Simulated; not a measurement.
# YbMg2: one cell, many SCF starts

Wanted: the lowest electronic state of YbMg2 in this cell. One SCF may end in a higher state, so several starts are tried. System: YbMg₂, the deposited crystal structure (space group P6_3/mmc); the cell holds 12 atoms. Source: COD entry 1536919, which need not be the ambient phase.

Computed with an electronic-structure code (DFT PBE+U, PAW, plane waves, scalar-relativistic; U − J = 4.3 eV on Yb f, unless a step's input says otherwise).

### Step 1. The structure to begin with

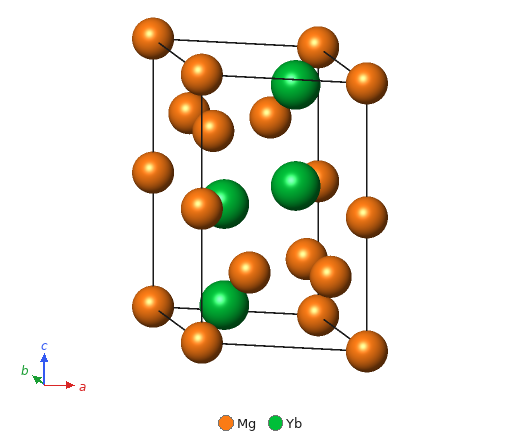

Start, viewed slightly off an axis; magnesium orange, ytterbium green. Atoms on the faces are drawn again on the opposite ones.

As a file:

```cif
data_structure
_symmetry_space_group_name_H-M 'P6_3/mmc'
_symmetry_Int_Tables_number 194
_cell_length_a 6.2338
_cell_length_b 6.2338
_cell_length_c 10.1001
_cell_angle_alpha 90.000
_cell_angle_beta 90.000
_cell_angle_gamma 120.000
_cell_volume 339.91
loop_
_atom_site_label
_atom_site_type_symbol
_atom_site_symmetry_multiplicity
_atom_site_Wyckoff_symbol
_atom_site_fract_x
_atom_site_fract_y
_atom_site_fract_z
_atom_site_occupancy
Mg1 Mg 6 h 0.83040 0.66080 0.25000 1
Yb1 Yb 4 f 0.33333 0.66667 0.06146 1
Mg2 Mg 2 a 0.00000 0.00000 0.00000 1
```

Labels such as Mg12 number the atoms in the order of the input file.

Planned first: parallel moments, plain SCF; opposed moments ++--, plain SCF; no spin polarisation; spin on, no moments given (the program may seed its own), plain SCF. What is tried next depends on their ends.

“Plain SCF” means no search for lower states. Ends within 0.2 meV/atom and 0.1 μB count as one state.

Site moments are integrals over atomic spheres and don't add up to the total.

### Step 2. Parallel moments, plain SCF

Input file input.yaml:

```yaml
crystal:
  lattice:
    - [6.23380036, 0.0, 0.0]
    - [-3.11690018, 5.39862948, 0.0]
    - [0.0, 0.0, 10.1001]
  atoms:
    - { symbol: Mg, position: [0.8304, 0.6608, 0.25] }
    - { symbol: Mg, position: [0.1696, 0.8304, 0.75] }
    - { symbol: Mg, position: [0.3392, 0.1696, 0.25] }
    - { symbol: Mg, position: [0.1696, 0.3392, 0.75] }
    - { symbol: Mg, position: [0.8304, 0.1696, 0.25] }
    - { symbol: Mg, position: [0.6608, 0.8304, 0.75] }
    - { symbol: Yb, position: [0.33333333, 0.66666667, 0.06146], spin: 1.0 }
    - { symbol: Yb, position: [0.66666667, 0.33333333, 0.56146], spin: 1.0 }
    - { symbol: Yb, position: [0.33333333, 0.66666667, 0.43854], spin: 1.0 }
    - { symbol: Yb, position: [0.66666667, 0.33333333, 0.93854], spin: 1.0 }
    - { symbol: Mg, position: [0.0, 0.0, 0.0] }
    - { symbol: Mg, position: [0.0, 0.0, 0.5] }
magnetization:
  spin_polarized: true
hamiltonian:
  xc: pbe
  pseudopotentials: { kind: paw }
  hubbard: { sites: [{ species: Yb, l: f, u_eff: 4.3 }] }
basis:
  ecutwfc: 420
kpoints:
  mp_grid: { grid: [4, 4, 2] }
scf:
  occupations: { method: fermi_dirac, width: 0.1 }
  lower_state_search: "off"
output:
  forces: true
  stress: true
```

The run is started by

```console
dft run input.yaml --threads 4 --pin off --max-ram 9216MiB --backend cpu --events-out ev --progress --plain --runs-dir out
```

Output, shortened:

```text
Mg: projections on atomic orbitals take those of the free atom [He] 2s2 2p6 3s2, of charge +0.00 (hamiltonian.pseudopotentials.projection_atoms); the dataset's partial waves leave at most 2.0e-8 of an orbital's norm unspanned inside its sphere
Yb: projections on atomic orbitals take those of the free atom [Kr 4d10] 4f14 5s2 5p6 5d0 6s2, of charge +0.00 (hamiltonian.pseudopotentials.projection_atoms); the dataset's partial waves leave at most 1.5e-4 of an orbital's norm unspanned inside its sphere
[...]
Pseudopotentials: kind: paw
Pseudopotential: Mg, paw, valence charge 10, recommended cutoff 420 eV (normal), Mg.paw
Pseudopotential: Yb, paw, valence charge 24, recommended cutoff 420 eV (normal), Yb.paw
Functional definition: PBE
[...]
Crystal: 12 atoms, lattice volume = 339.909 Å³
Basis set: ecut = 420 eV, 6693 PW (Γ), exchange–correlation on 90×90×144 points (8 copies of the dense FFT grid, shifted against one another)
Bands: 108, of which v1, the nominal top of the filled ones, is band 88 counted from 1 (87 counted from 0)
Symmetry: 24 space group operations
Space group: P63/mmc (ITA 194), of the structure as read, at distance tolerance 7.0e-5 Å
Magnetic group: BNS 194.263 (UNI 1493), of the structure as read, at distance tolerance 7.0e-5 Å
k-points: 8 of 32
[...]
Starting moments: Σ|m| = 4 μB on 4 of 12 sites
[...]
SCF iter   1: F=—  HF=-70570.758297 eV  |F-HF|=—  |Δ(HF+E_count)|=         —  Δρ=5.32e-2 (↑2.14e-2 ↓5.32e-2)  dr2=4.00e0  dr2_m=4.17e0  M=0.449 μB ∫|m|=0.450 μB  β_m=0.30  ethr=2.28e-3  ⟨swp⟩=1.0  Hψ=9591  notcnv=0
[...]
WARN: the starting moments were not kept: the SCF closed with an absolute magnetisation of 8.0e-5 μB, where they sum to 4 μB in size (4 sites). That is at most 0.1 of that sum. Measured as dr2_m measures the in/out step, that magnetisation stands 5.6e-11 eV from none, at or under the [...]
the last iteration of the SCF fills more bands at one k-point than at another: 87 at σ=↑ k=6 and 92 at σ=↑ k=0; 87 at σ=↓ k=6 and 92 at σ=↓ k=0 (a band counts as filled where it holds over half of its capacity, the bands of one level by their mean; [...]
SCF converged after 17 iterations
Magnetization: 0.0001 μB (88.0000 up, 88.0000 down)
Absolute magnetization: 0.0001 μB (∫|ρ↑−ρ↓|, with the PAW one-centre terms)
Spin contamination: 0.0000 ħ² per cell (⟨S²⟩ above its minimum at these occupations)
[...]
Free energy (F): -70570.866889 eV
[...]
E sigma→0 (E₀):  -70570.691970 eV
Entropy (-TS):   -0.349838 eV (-29.153 meV/atom)
Fermi energy:    7.354716 eV
[...]
--- Forces (eV/Å), atoms counted from 1 ---
  atom   1  Mg     0.00000000    -0.02545395     0.00000000
  atom   2  Mg     0.02204376    -0.01272697     0.00000000
  atom   3  Mg     0.02204376     0.01272697     0.00000000
  atom   4  Mg     0.00000000     0.02545395     0.00000000
  atom   5  Mg    -0.02204376     0.01272697     0.00000000
  atom   6  Mg    -0.02204376    -0.01272697     0.00000000
  atom   7  Yb    -0.00000000     0.00000000    -0.01254539
  atom   8  Yb    -0.00000000     0.00000000    -0.01254539
[...]
--- Stress (GPa, compression-positive) ---
       -0.792085       0.000000       0.000000
        0.000000      -0.792085       0.000000
        0.000000       0.000000       0.097970
  P = ⅓ Tr σ = -0.4954 GPa (-4.954 kbar)
Occupation matrices written to <dir>
```

It took 21 s on 4 threads of Arm Neoverse V1, shared host; peak memory 1.3 GiB.

Result: non-magnetic, no gap on the k-mesh.

### Step 3. Opposed moments ++--, plain SCF

Changes to input.yaml since step 2:

```diff
@@ -14,4 +14,4 @@
     - { symbol: Yb, position: [0.66666667, 0.33333333, 0.56146], spin: 1.0 }
-    - { symbol: Yb, position: [0.33333333, 0.66666667, 0.43854], spin: 1.0 }
-    - { symbol: Yb, position: [0.66666667, 0.33333333, 0.93854], spin: 1.0 }
+    - { symbol: Yb, position: [0.33333333, 0.66666667, 0.43854], spin: -1.0 }
+    - { symbol: Yb, position: [0.66666667, 0.33333333, 0.93854], spin: -1.0 }
     - { symbol: Mg, position: [0.0, 0.0, 0.0] }
@@ -34 +34,5 @@
   stress: true
+  write_density: true
+  write_potential: true
+  elf: true
+  volumetric_format: npy
```

The run is started by

```console
dft run input.yaml --threads 4 --pin off --max-ram 9216MiB --backend cpu --events-out ev --progress --plain --runs-dir out
```

Output, shortened:

```text
[... 14 lines as in an earlier run ...]
Symmetry: 12 space group operations
Space group: P63mc (ITA 186), of the structure as read, at distance tolerance 7.0e-5 Å
Magnetic group: BNS 194.265 (UNI 1495), of the structure as read, at distance tolerance 7.0e-5 Å
[... 7 lines as in an earlier run ...]
Starting moments: Σ|m| = 4 μB on 4 of 12 sites
Starting magnetic order: antiferromagnet; an inversion exchanges its spin sublattices: spin-degenerate at every k-point
[... 2 lines as in an earlier run ...]
[...]
SCF iter   1: F=—  HF=-70570.757615 eV  |F-HF|=—  |Δ(HF+E_count)|=         —  Δρ=4.05e-2 (↑4.05e-2 ↓4.05e-2)  dr2=3.99e0  dr2_m=4.18e0  M=-0.000 μB ∫|m|=0.219 μB  β_m=0.30  ethr=2.27e-3  ⟨swp⟩=1.4  Hψ=9420  notcnv=0
[...]
[... 1 line as in an earlier run ...]
[...]
spin-set hold released at iteration 8 (site moments contracting): the magnetisation degrees of freedom join the quasi-Newton model from the next iteration; the mixer history was flushed
[...]
SCF iter  16: F=-70570.866889 eV  HF=-70570.866889 eV  |F-HF|=2.71e-9  |Δ(HF+E_count)|=   2.31e-7  Δρ=4.86e-7 (↑4.86e-7 ↓4.82e-7)  dr2=2.54e-9  dr2_m=6.96e-11  M=0.000 μB ∫|m|=0.000 μB  ethr=5.68e-11  ⟨swp⟩=7.8  Hψ=13777  notcnv=0
WARN: the starting moments were not kept: the SCF closed with an absolute magnetisation of 5.2e-5 μB, where they sum to 4 μB in size (4 sites). That is at most 0.1 of that sum. Measured as dr2_m measures the in/out step, that magnetisation stands 2.9e-11 eV from none, at or under the [...]
[... 1 line as in an earlier run ...]
[...]
SCF converged after 16 iterations
Magnetization: 0.0000 μB (88.0000 up, 88.0000 down)
Absolute magnetization: 0.0001 μB (∫|ρ↑−ρ↓|, with the PAW one-centre terms)
Spin contamination: 0.0000 ħ² per cell (⟨S²⟩ above its minimum at these occupations)
[...]
Free energy (F): -70570.866889 eV
[...]
E sigma→0 (E₀):  -70570.691970 eV
Entropy (-TS):   -0.349837 eV (-29.153 meV/atom)
Fermi energy:    7.354712 eV
[... 41 lines left out: energy terms, forces, stress, bands ...]
Occupation matrices written to <dir>
```

Wall time 34 s (4 threads of Arm Neoverse V1, shared host); peak memory 1.3 GiB.

The run ends in the same state as step 2 (non-magnetic); it took 16 iterations.

### Step 4. No spin polarisation

Input file input.yaml:

```yaml
crystal:
  lattice:
    - [6.23380036, 0.0, 0.0]
    - [-3.11690018, 5.39862948, 0.0]
    - [0.0, 0.0, 10.1001]
  atoms:
    - { symbol: Mg, position: [0.8304, 0.6608, 0.25] }
    - { symbol: Mg, position: [0.1696, 0.8304, 0.75] }
    - { symbol: Mg, position: [0.3392, 0.1696, 0.25] }
    - { symbol: Mg, position: [0.1696, 0.3392, 0.75] }
    - { symbol: Mg, position: [0.8304, 0.1696, 0.25] }
    - { symbol: Mg, position: [0.6608, 0.8304, 0.75] }
    - { symbol: Yb, position: [0.33333333, 0.66666667, 0.06146] }
    - { symbol: Yb, position: [0.66666667, 0.33333333, 0.56146] }
    - { symbol: Yb, position: [0.33333333, 0.66666667, 0.43854] }
    - { symbol: Yb, position: [0.66666667, 0.33333333, 0.93854] }
    - { symbol: Mg, position: [0.0, 0.0, 0.0] }
    - { symbol: Mg, position: [0.0, 0.0, 0.5] }
hamiltonian:
  xc: pbe
  pseudopotentials: { kind: paw }
  hubbard: { sites: [{ species: Yb, l: f, u_eff: 4.3 }] }
basis:
  ecutwfc: 420
kpoints:
  mp_grid: { grid: [4, 4, 2] }
scf:
  occupations: { method: fermi_dirac, width: 0.1 }
  lower_state_search: "off"
output:
  forces: true
  stress: true
```

The run is started by

```console
dft run input.yaml --threads 4 --pin off --max-ram 9216MiB --backend cpu --events-out ev --progress --plain --runs-dir out
```

Output, shortened:

```text
[... 13 lines as in an earlier run ...]
Bands: 100, of which v1, the nominal top of the filled ones, is band 88 counted from 1 (87 counted from 0)
[... 11 lines as in an earlier run ...]
[...]
SCF iter   1: F=—  HF=-70571.724109 eV  |F-HF|=—  |Δ(HF+E_count)|=         —  Δρ=3.50e-2  dr2=4.04e0  ethr=2.30e-3  ⟨swp⟩=1.0  Hψ=4499  notcnv=0
[...]
SCF iter  11: F=-70570.866889 eV  HF=-70570.866889 eV  |F-HF|=7.71e-10  |Δ(HF+E_count)|=   2.47e-8  Δρ=1.32e-6  dr2=7.89e-9  ethr=5.68e-11  ⟨swp⟩=5.1  Hψ=3708  notcnv=0
the last iteration of the SCF fills more bands at one k-point than at another: 87 at k=6 and 92 at k=0 (a band counts as filled where it holds over half of its capacity, the bands of one level by their mean; [...]
SCF converged after 11 iterations
Free energy (F): -70570.866889 eV
[...]
E sigma→0 (E₀):  -70570.691970 eV
Entropy (-TS):   -0.349838 eV (-29.153 meV/atom)
Fermi energy:    7.354715 eV
[... 36 lines left out: energy terms, forces, stress ...]
Occupation matrices written to <dir>
```

Wall time 7 s (4 threads of Arm Neoverse V1, shared host); peak memory 1.1 GiB.

Nothing new: the 11 iterations lead to the state found in step 2 (non-magnetic).

### Step 5. Spin on, no moments given (the program may seed its own), plain SCF

Changes to input.yaml since step 4:

```diff
@@ -32 +32,3 @@
   stress: true
+magnetization:
+  spin_polarized: true
```

The run is started by

```console
dft run input.yaml --threads 4 --pin off --max-ram 9216MiB --backend cpu --events-out ev --progress --plain --runs-dir out
```

Output, shortened:

```text
[... 13 lines as in an earlier run ...]
Bands: 106, of which v1, the nominal top of the filled ones, is band 88 counted from 1 (87 counted from 0)
[... 12 lines as in an earlier run ...]
SCF iter   1: F=—  HF=-70571.724261 eV  |F-HF|=—  |Δ(HF+E_count)|=         —  Δρ=1.75e-2 (↑1.75e-2 ↓1.75e-2)  dr2=4.04e0  dr2_m=0.00e0  M=0.000 μB ∫|m|=0.000 μB  β_m=0.30  ethr=2.30e-3  ⟨swp⟩=1.0  Hψ=4674  notcnv=0
[...]
[... 1 line as in an earlier run ...]
[...]
SCF iter  15: F=-70570.866889 eV  HF=-70570.866889 eV  |F-HF|=5.53e-10  |Δ(HF+E_count)|=   4.10e-8  Δρ=8.77e-7 (↑8.77e-7 ↓8.77e-7)  dr2=1.33e-8  dr2_m=0.00e0  M=0.000 μB ∫|m|=0.000 μB  ethr=5.68e-11  ⟨swp⟩=5.0  Hψ=3387  notcnv=0
[... 1 line as in an earlier run ...]
[...]
SCF converged after 15 iterations
Magnetization: 0.0000 μB (88.0000 up, 88.0000 down)
Absolute magnetization: 0.0000 μB (∫|ρ↑−ρ↓|)
Spin contamination: 0.0000 ħ² per cell (⟨S²⟩ above its minimum at these occupations)
[...]
Free energy (F): -70570.866889 eV
[...]
E sigma→0 (E₀):  -70570.691971 eV
Entropy (-TS):   -0.349835 eV (-29.153 meV/atom)
Fermi energy:    7.354712 eV
[... 36 lines left out: energy terms, forces, stress ...]
Occupation matrices written to <dir>
```

Wall time 12 s (4 threads of Arm Neoverse V1, shared host); peak memory 1.3 GiB.

The run ends in the same state as step 2 (non-magnetic); it took 15 iterations.

### Step 6. Parallel moments scaled by 1.5, plain SCF

Changes to input.yaml since step 5:

```diff
@@ -12,8 +12,10 @@
     - { symbol: Mg, position: [0.6608, 0.8304, 0.75] }
-    - { symbol: Yb, position: [0.33333333, 0.66666667, 0.06146] }
-    - { symbol: Yb, position: [0.66666667, 0.33333333, 0.56146] }
-    - { symbol: Yb, position: [0.33333333, 0.66666667, 0.43854] }
-    - { symbol: Yb, position: [0.66666667, 0.33333333, 0.93854] }
+    - { symbol: Yb, position: [0.33333333, 0.66666667, 0.06146], spin: 1.5 }
+    - { symbol: Yb, position: [0.66666667, 0.33333333, 0.56146], spin: 1.5 }
+    - { symbol: Yb, position: [0.33333333, 0.66666667, 0.43854], spin: 1.5 }
+    - { symbol: Yb, position: [0.66666667, 0.33333333, 0.93854], spin: 1.5 }
     - { symbol: Mg, position: [0.0, 0.0, 0.0] }
     - { symbol: Mg, position: [0.0, 0.0, 0.5] }
+magnetization:
+  spin_polarized: true
 hamiltonian:
@@ -32,3 +34,5 @@
   stress: true
-magnetization:
-  spin_polarized: true
+  write_density: true
+  write_potential: true
+  elf: true
+  volumetric_format: npy
```

The run is started by

```console
dft run input.yaml --threads 4 --pin off --max-ram 9216MiB --backend cpu --events-out ev --progress --plain --runs-dir out
```

Output, shortened:

```text
[... 13 lines as in an earlier run ...]
Bands: 110, of which v1, the nominal top of the filled ones, is band 88 counted from 1 (87 counted from 0)
[... 10 lines as in an earlier run ...]
Starting moments: Σ|m| = 6 μB on 4 of 12 sites
[... 2 lines as in an earlier run ...]
[...]
SCF iter   1: F=—  HF=-70569.677388 eV  |F-HF|=—  |Δ(HF+E_count)|=         —  Δρ=7.12e-2 (↑3.93e-2 ↓7.12e-2)  dr2=3.95e0  dr2_m=9.37e0  M=0.676 μB ∫|m|=0.677 μB  β_m=0.30  ethr=2.25e-3  ⟨swp⟩=1.4  Hψ=9904  notcnv=0
[...]
[... 1 line as in an earlier run ...]
[...]
spin-set hold released at iteration 8 (site moments contracting): the magnetisation degrees of freedom join the quasi-Newton model from the next iteration; the mixer history was flushed
[...]
SCF iter  17: F=-70570.866889 eV  HF=-70570.866889 eV  |F-HF|=1.89e-10  |Δ(HF+E_count)|=   1.25e-8  Δρ=1.77e-7 (↑1.77e-7 ↓1.75e-7)  dr2=1.90e-10  dr2_m=6.19e-11  M=0.000 μB ∫|m|=0.000 μB  ethr=1.00e-12  ⟨swp⟩=6.3  Hψ=11389  notcnv=0
WARN: the starting moments were not kept: the SCF closed with an absolute magnetisation of 1.0e-4 μB, where they sum to 6 μB in size (4 sites). That is at most 0.1 of that sum. Measured as dr2_m measures the in/out step, that magnetisation stands 1.0e-10 eV from none, at or under the [...]
[... 1 line as in an earlier run ...]
[...]
SCF converged after 17 iterations
Magnetization: 0.0001 μB (88.0001 up, 87.9999 down)
Absolute magnetization: 0.0001 μB (∫|ρ↑−ρ↓|, with the PAW one-centre terms)
Spin contamination: 0.0000 ħ² per cell (⟨S²⟩ above its minimum at these occupations)
[...]
Free energy (F): -70570.866889 eV
[...]
E sigma→0 (E₀):  -70570.691970 eV
Entropy (-TS):   -0.349838 eV (-29.153 meV/atom)
Fermi energy:    7.354716 eV
[... 41 lines left out: energy terms, forces, stress, bands ...]
Occupation matrices written to <dir>
```

Run time: 29 s. Hardware: 4 threads of Arm Neoverse V1, shared host; peak memory 1.4 GiB.

This is the state of step 2 again (non-magnetic), after 17 iterations.

### Step 7. The runs side by side

```
step  iterations  state  moments of Yb7 Yb8 Yb9 Yb10 (μB)  total (μB)  gap (eV)  pressure (GPa)  above lowest (meV/atom)
   2          17      1               0.00 0.00 0.00 0.00        0.00      none            -0.5                      0.0
   3          16      1               0.00 0.00 0.00 0.00        0.00      none            -0.5                      0.0
   4          11      1               0.00 0.00 0.00 0.00        0.00      none            -0.5                      0.0
   5          15      1               0.00 0.00 0.00 0.00        0.00      none            -0.5                      0.0
   6          17      1               0.00 0.00 0.00 0.00        0.00      none            -0.5                      0.0
```

States are numbered from the lowest. Starts by step: 2 parallel moments, plain SCF; 3 opposed moments ++--, plain SCF; 4 no spin polarisation; 5 spin on, no moments given (the program may seed its own), plain SCF; 6 parallel moments scaled by 1.5, plain SCF.

The 5 runs of this session took 1.7 min in all, from 7 s to 34 s each.

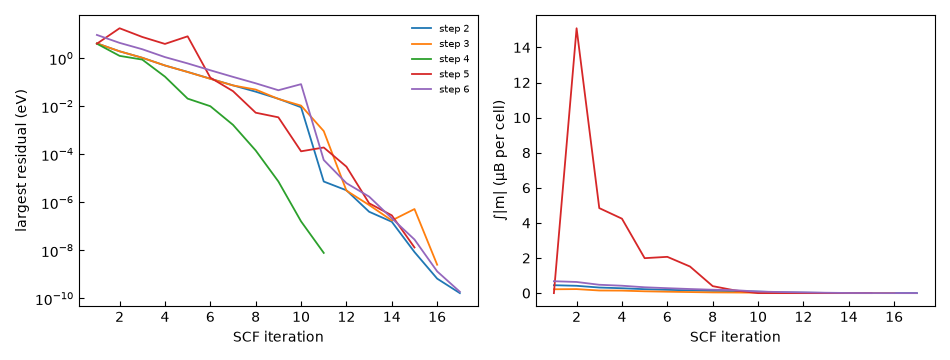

Residual and absolute moment along the iterations.

### Step 8. Results

| quantity | value |
| --- | --- |
| distinct states | 1 from 5 converged runs |
| lowest state | non-magnetic |
| total moment | 0.00 μB per cell |
| gap on the k-mesh | none |
| pressure | -0.5 GPa |
| largest force | 0.025 eV/Å |

**Reading.** Distinct end states: 1, from 5 converged runs. Spin polarisation gains nothing here: every starting moment dies out. The search isn't exhaustive: larger magnetic cells and non-collinear orders weren't tried.
